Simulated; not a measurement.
CH2Li (charge +1): single-point calculation

System: CH2Li, charge +1.
Method: RKS r2SCAN-D4/def2-TZVPP.

The geometry comes from this level: PBE0-D4/def2-TZVP.

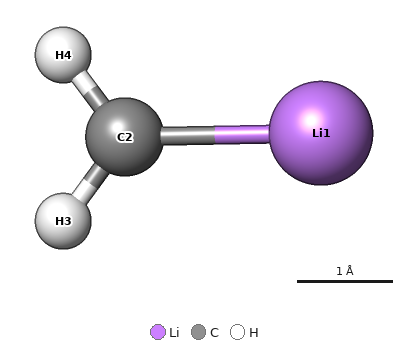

The input geometry (ball-and-stick view, seen at a tilt; atoms are numbered from 1 in the order of the input). Sticks mark near contacts.

## Input file
```yaml
crystal:
  periodic: [false, false, false]
  atoms:
    - {symbol: Li, position_ang: [0.877476, 0.930978, 2.332536]}
    - {symbol: C, position_ang: [0.872121, 0.068251, 0.407845]}
    - {symbol: H, position_ang: [0.062501, 0.111785, -0.335991]}
    - {symbol: H, position_ang: [1.678368, -0.517763, -0.058229]}
basis:
  gaussian: {orbitals: def2-TZVPP}
total_charge: 1
hamiltonian: {xc: r2scan, dispersion: d4}
```

Run as:
```bash
dft run in.yaml --threads 2 --pin off --events-out ev --progress --plain --max-ram 4352MiB
```

## Log
```
Functional definition: r2SCAN
  name "r2SCAN"
  cite "Furness, Kaplan, Ning, Perdew & Sun, J. Phys. Chem. Lett. 11, 8208 (2020) doi:10.1021/acs.jpclett.0c02405"
  cite "Furness, Kaplan, Ning, Perdew & Sun, J. Phys. Chem. Lett. 11, 9248 (2020) doi:10.1021/acs.jpclett.0c03077"
  parent r2scan
  parameter k0 = 0.174
  parameter k1 = 0.065
  parameter a1 = 4.9479
  exchange = r2scan_x(k0 = k0, k1 = k1, a1 = a1)
  correlation = r2scan_c
443 factors; their error is unknown
mean field evaluation 1: about -1258.4165 eV, gradient 4.7e1 eV
mean field evaluation 2: about -1258.8355 eV, gradient 4.3e1 eV
mean field evaluation 4: about -1264.0077 eV, gradient 4.7e-1 eV
mean field evaluation 8: about -1263.9976 eV, gradient 2.8e-3 eV
mean field -1263.99757982 eV, -46.4510542899 hartree, gradient 7.5e-5 eV, S^2 0.000000; 0 other end points of the search recorded, 0 dependent functions left out
reference -1263.99758837 eV, -46.4510546042 hartree; 5, 5 occupied and 73, 73 virtual orbitals, 443 factors
Total energy: -1264.00145132 eV, -46.4511965651 hartree
```

## Summary

```csv
quantity,value
outcome,converged
total energy,−1264.0015 eV
mean-field energy,−1263.9976 eV
dispersion energy,−0.0039 eV
SCF solution under orbital rotations,stable
hardware,"2 threads of Arm Neoverse V2, 23 GiB of memory available, shared host"
wall time,0.75 s (CPU time 1.1 s)
peak memory,0.09 GiB
```
